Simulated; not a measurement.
# BaZrO₃: electron bands

BaZrO₃, cubic, space group Pm3̄m (No. 221); a = 4.191 Å. The bands below were computed with PBE (a plane-wave cutoff of 420 eV and 6 × 6 × 6 k-points). Dots are the computed points. Zero is the top of the valence band.

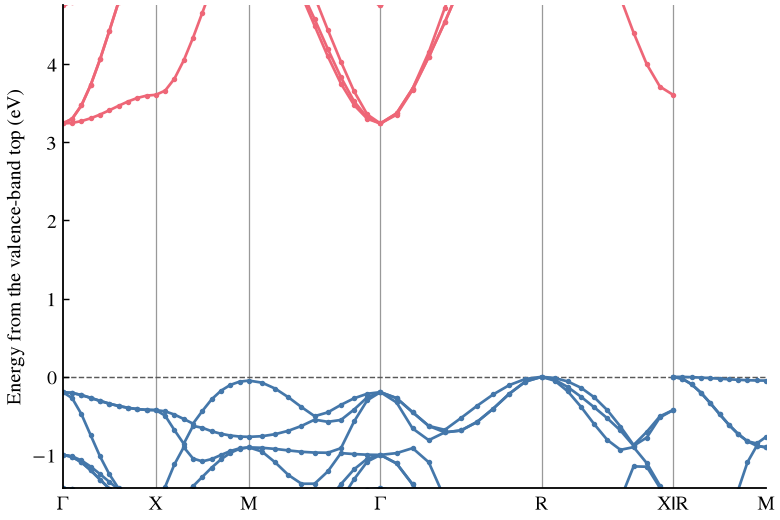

Along this path the valence-band top lies at R and the conduction-band bottom at Γ. The gap between them is 3.24 eV and indirect; the smallest vertical gap is 3.44 eV, at Γ. PBE as a rule gives too small a gap, so the measured one is probably larger. The run leaves out spin–orbit coupling, which splits some of these bands by up to a few tenths of an eV.

The run (SCF and bands, PBE, BaZrO3, 5 atoms, k-mesh 6×6×6, cutoff 420 eV) took 5.4 s on 1 × NVIDIA H100 80GB HBM3 (shared by up to 3 runs) with 3 threads of AMD EPYC 7R13 (Zen 3), shared host.
